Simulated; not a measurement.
**BSiP+ (doublet): correlated methods under varied settings**

What do other methods and options give for BSiP+ (doublet) at this geometry, and how long do they take?

Program: an electronic-structure code, Gaussian basis. Level of theory: the settings change from run to run. These are calculated values, not measurements.

23 further runs of the same task are left out: 10 that didn't finish, 13 set aside as unsound or not needed. Runs told in other sessions of the task aren't counted.

### 1 The system

The geometry is a PBE0/def2-TZVP stationary point (not a proven minimum) of the parent state, kept for this charge and spin.

3 atoms, charge 1, spin multiplicity 2.

Atoms are counted from 1 here; the program's logs count them from 0.

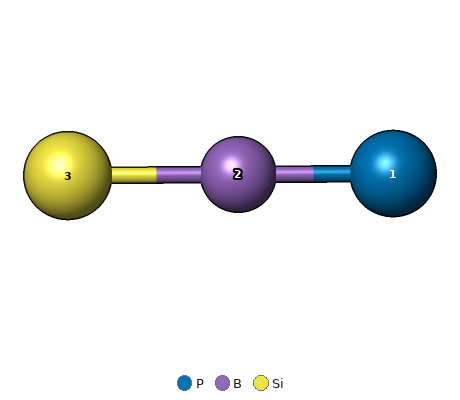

The geometry (phosphorus blue, boron purple, silicon yellow); atoms are numbered from 1 in the order of the file.

### 2 CCSD(T) on ROHF/def2-mTZVP

Input file in.yaml:

```yaml
crystal:
  periodic: [false, false, false]
  atoms:
    - {symbol: P, position_ang: [0.000000, 0.000000, -1.820400]}
    - {symbol: B, position_ang: [0.000000, 0.000000, -0.059200]}
    - {symbol: Si, position_ang: [0.000000, 0.000000, 1.879600]}
basis:
  gaussian: {orbitals: def2-mTZVP}
total_charge: 1
magnetization: {spin_polarized: false, initial_magnetization: 1}
hamiltonian: {pseudopotentials: {relativity: scalar}}
correlation: {method: ccsd_t, electrons: outside_noble_gas}
scf: {lower_state_search: off}
```

The run is started by

```bash
$ dft run in.yaml --threads 1 --pin off --events-out ev --progress --plain --max-ram 2393MiB
```

Output, shortened:

```text
Functional definition: HF
  name "HF"
  cite "Fock, Z. Phys. 61, 126 (1930) doi:10.1007/BF01340294"
  parent pbe
[...]
529 factors; integrals over basis functions are off by at most 1.3e-3 eV
[...]
mean field -17829.88598274 eV, -655.2362243348 hartree, gradient 1.7e-6 eV, S^2 0.750000; 0 other end points of the search recorded, 0 dependent functions left out
11 core orbitals not correlated: weight in the atoms' cores, before any rotation towards them, 1.000 or more for the frozen orbitals, at most 0.000 for the correlated occupied ones
reference -17829.88598274 eV, -655.2362243348 hartree; 6, 5 occupied and 46, 47 virtual orbitals, 529 factors
second order -5.94714926 eV of doubles, -0.03748075 eV of singles
cycle   1  -6.56165287 eV  change   -5.8e-1 eV  update   1.1e-1
[...]
cycle  16  -7.03313138 eV  change    2.0e-6 eV  update   7.9e-6
perturbative correction -0.41278737 eV, -0.0151696559 hartree
Total energy: -17837.33190148 eV, -655.5098568017 hartree
Relativity: scalar
Checks for a lower state left out: stability, starts, cluster_reference, orbital_swaps, neighbouring_geometries, increment
```

Wall time 1.5 s (1 thread of Arm Neoverse V2, shared host).

From the report: correlation -7.4459 eV; T1 0.035; largest double amplitude 0.13.

### 3 MP2 on ROHF/STO-3G

Input file in.yaml:

```yaml
crystal:
  periodic: [false, false, false]
  atoms:
    - {symbol: P, position_ang: [0.000000, 0.000000, -1.820400]}
    - {symbol: B, position_ang: [0.000000, 0.000000, -0.059200]}
    - {symbol: Si, position_ang: [0.000000, 0.000000, 1.879600]}
basis:
  gaussian: {orbitals: STO-3G}
total_charge: 1
magnetization: {spin_polarized: false, initial_magnetization: 1}
correlation: {method: mp2, electrons: outside_noble_gas}
```

The command is unchanged.

Output, shortened:

```text
Functional definition: HF
  name "HF"
  cite "Fock, Z. Phys. 61, 126 (1930) doi:10.1007/BF01340294"
  parent pbe
[...]
252 factors; integrals over basis functions are off by at most 3.5e-5 eV
[...]
mean field -17593.78656827 eV, -646.5597308872 hartree, gradient 1.3e-6 eV, S^2 0.750000; 16 other end points of the search recorded, 0 dependent functions left out
[...]
unrestricted determinant -17594.47537301 eV, -646.5850439943 hartree, S^2 1.5112
11 core orbitals not correlated: weight in the atoms' cores, before any rotation towards them, 1.000 or more for the frozen orbitals, at most 0.000 for the correlated occupied ones
reference -17593.78656827 eV, -646.5597308872 hartree; 6, 5 occupied and 6, 7 virtual orbitals, 252 factors
second order -3.42394248 eV of doubles, -0.00887076 eV of singles
Total energy: -17597.21938151 eV, -646.6858844469 hartree
```

Run time: 0.69 s. Hardware: 1 thread of Arm Neoverse V2, shared host.

### 4 CCSD(T) on UHF/6-31G

Input file in.yaml:

```yaml
crystal:
  periodic: [false, false, false]
  atoms:
    - {symbol: P, position_ang: [0.000000, 0.000000, -1.820400]}
    - {symbol: B, position_ang: [0.000000, 0.000000, -0.059200]}
    - {symbol: Si, position_ang: [0.000000, 0.000000, 1.879600]}
basis:
  gaussian: {orbitals: 6-31G}
total_charge: 1
magnetization: {spin_polarized: true, initial_magnetization: 1}
correlation: {method: ccsd_t, electrons: outside_noble_gas}
scf: {lower_state_search: off}
```

Same command.

Output, shortened:

```text
Functional definition: HF
  name "HF"
  cite "Fock, Z. Phys. 61, 126 (1930) doi:10.1007/BF01340294"
  parent pbe
[...]
406 factors; integrals over basis functions are off by at most 1.1e-4 eV
[...]
mean field -17792.69969758 eV, -653.8696535611 hartree, gradient 3.7e-6 eV, S^2 2.372045; 0 other end points of the search recorded, 0 dependent functions left out
11 core orbitals not correlated: weight in the atoms' cores, before any rotation towards them, 1.000 or more for the frozen orbitals, at most 0.000 for the correlated occupied ones
reference -17792.69969758 eV, -653.8696535611 hartree; 6, 5 occupied and 18, 19 virtual orbitals, 406 factors
second order -2.82036078 eV of doubles, -0.00000000 eV of singles
cycle   1  -3.17307468 eV  change   -3.5e-1 eV  update   1.2e-1
[...]
cycle  20  -3.92455553 eV  change    7.8e-6 eV  update   2.4e-6
perturbative correction -0.28598608 eV, -0.0105097946 hartree
Total energy: -17796.91023920 eV, -654.0243881115 hartree
Checks for a lower state left out: stability, starts, cluster_reference, orbital_swaps, neighbouring_geometries, increment
```

It took 0.51 s on 1 thread of Arm Neoverse V2, shared host.

From the report: ⟨S²⟩ of the determinant 2.372 (pure doublet: 0.75); correlation -4.2105 eV; T1 0.107; largest double amplitude 0.13. The determinant of CCSD(T) (⟨S²⟩ 2.37) is far from a pure spin state, so its energy mixes those of several spin states; high orders of coupled cluster remove much of that, low ones don't.

### 5 HF (UHF)/cc-pVDZ

Input file in.yaml:

```yaml
crystal:
  periodic: [false, false, false]
  atoms:
    - {symbol: P, position_ang: [0.000000, 0.000000, -1.820400]}
    - {symbol: B, position_ang: [0.000000, 0.000000, -0.059200]}
    - {symbol: Si, position_ang: [0.000000, 0.000000, 1.879600]}
basis:
  gaussian: {orbitals: cc-pVDZ, point_charges: [{charge: 1.00, position_ang: [4.903, 0.807, 0.963]}]}
total_charge: 1
magnetization: {spin_polarized: true, initial_magnetization: 1}
hamiltonian: {xc: hf}
scf: {lower_state_search: full}
output: {forces: true, orbitals: {seedname: orbitals}}
```

Same command.

Output, shortened:

```text
Functional definition: HF
  name "HF"
  cite "Fock, Z. Phys. 61, 126 (1930) doi:10.1007/BF01340294"
  parent pbe
[...]
510 factors; integrals over basis functions are off by at most 1.2e-3 eV
[...]
mean field -17792.83736676 eV, -653.8747128100 hartree, gradient 3.9e-7 eV, S^2 1.729215; 17 other end points of the search recorded, 0 dependent functions left out
[...]
reference -17792.83736676 eV, -653.8747128100 hartree; 17, 16 occupied and 33, 34 virtual orbitals, 510 factors
Total energy: -17792.83736676 eV, -653.8747128100 hartree
Atom 0 at     0.000000     0.000000    -1.820400 Å, force    -0.095814     0.004802    -1.347471 eV/Å
Atom 1 at     0.000000     0.000000    -0.059200 Å, force    -0.064782    -0.049922     0.589711 eV/Å
Atom 2 at     0.000000     0.000000     1.879600 Å, force    -0.274613    -0.026512     0.741198 eV/Å
Dipole moment:    -0.187608    -0.041009     0.459702 e Å
```

Wall time 5.5 s (1 thread of Arm Neoverse V2, shared host).

From the report: ⟨S²⟩ of the determinant 1.729 (pure doublet: 0.75). The determinant of HF (⟨S²⟩ 1.73) is far from a pure spin state, so its energy mixes those of several spin states; that is harmless only where they are near-degenerate.

### 6 CISD/6-31G

Input file in.yaml:

```yaml
crystal:
  periodic: [false, false, false]
  atoms:
    - {symbol: P, position_ang: [0.000000, 0.000000, -1.820400]}
    - {symbol: B, position_ang: [0.000000, 0.000000, -0.059200]}
    - {symbol: Si, position_ang: [0.000000, 0.000000, 1.879600]}
basis:
  gaussian: {orbitals: 6-31G}
total_charge: 1
magnetization: {spin_polarized: false, initial_magnetization: 1}
hamiltonian: {pseudopotentials: {relativity: scalar}}
correlation: {active_space: {ras: {orbitals: [16, 1, 18], electrons: 33, max_holes: 2, max_particles: 2}, fixed_orbitals: true}}
output: {forces: true}
```

The command is unchanged.

Output, shortened:

```text
Functional definition: HF
  name "HF"
  cite "Fock, Z. Phys. 61, 126 (1930) doi:10.1007/BF01340294"
  parent pbe
[...]
412 factors; integrals over basis functions are off by at most 1.1e-4 eV
[...]
mean field -17827.57698480 eV, -655.1513702256 hartree, gradient 1.1e-6 eV, S^2 0.750000; 12 other end points of the search recorded, 0 dependent functions left out
reference -17827.57698480 eV, -655.1513702256 hartree; 17, 16 occupied and 18, 19 virtual orbitals, 412 factors
state -17831.78133845 eV, -655.3058773724 hartree
[...]
Total energy: -17831.78133845 eV, -655.3058773724 hartree
Relativity: scalar
Atom 0 at     0.000000     0.000000    -1.820400 Å, force    -0.000000    -0.000000    -0.260505 eV/Å
Atom 1 at     0.000000     0.000000    -0.059200 Å, force     0.000000     0.000000    -1.197755 eV/Å
Atom 2 at     0.000000     0.000000     1.879600 Å, force     0.000000     0.000000     1.458260 eV/Å
Dipole moment:    -0.000000     0.000000     0.731066 e Å
```

Wall time 54 s (1 thread of Arm Neoverse V2, shared host).

From the report: 61,397 determinants.

### 7 All runs side by side

```
                                      level         correlated  functions  energy (eV)    time
CCSD(T) on ROHF/def2-mTZVP (relativity set)  outside noble gas         63  -17837.3319   1.5 s
                         MP2 on ROHF/STO-3G  outside noble gas         23  -17597.2194  0.69 s
                       CCSD(T) on UHF/6-31G  outside noble gas         35  -17796.9102  0.51 s
   HF (UHF)/cc-pVDZ (beside a point charge)                            50  -17792.8374   5.5 s
                CISD/6-31G (relativity set)                all         35  -17831.7813    54 s
```

### 8 What came out

| quantity | value |
| --- | --- |
| runs | 5 |
| quickest | CCSD(T) on UHF/6-31G, 0.51 s |
| slowest | CISD/6-31G (relativity set), 54 s |

In words: Total energies in different bases, with other cores or another treatment of relativity can't be set against each other. CISD/6-31G (relativity set) took 106 times as long as CCSD(T) on UHF/6-31G; the jobs differ in more than the method.
